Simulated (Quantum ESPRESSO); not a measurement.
# Neighbours in Ba₂YReO₆, shell by shell

Ba₂YReO₆ (space group Fm3̄m, No. 225), a = 8.282 Å. Cell and atoms were relaxed with PBEsol with D3(BJ) dispersion in Quantum ESPRESSO.

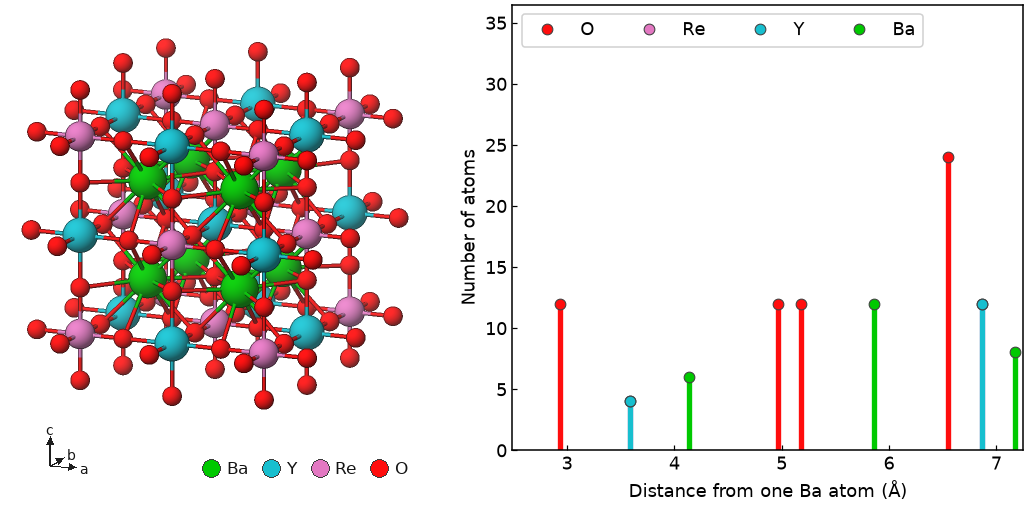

Counting outward from one Ba, the atoms come in shells: 12 O at 2.93 Å, 4 Re at 3.59 Å, 4 Y at 3.59 Å and 6 Ba at 4.14 Å. A pair distribution function has its peaks at these distances, each broadened by the atoms' motion. The nearest other Ba atoms lie 4.14 Å away, 1.41 times as far as the first shell.

| distance (Å) | element | atoms |
| --- | --- | --- |
| 2.931 | O | 12 |
| 3.586 | Re | 4 |
| 3.586 | Y | 4 |
| 4.141 | Ba | 6 |
| 4.968 | O | 12 |
| 5.176 | O | 12 |
| 5.856 | Ba | 12 |
| 6.549 | O | 24 |
| 6.867 | Re | 12 |
| 6.867 | Y | 12 |
| 7.172 | Ba | 8 |

The run (Quantum ESPRESSO's pw.x, cell relaxation, PBEsol+D3(BJ), Ba2YReO6, 10 atoms, k-mesh 6×6×6, cutoff 612.3 eV) took 4.5 min on 4 MPI ranks of Arm Neoverse V1, shared host.

[This study's Quantum ESPRESSO runs used version 7.5.]
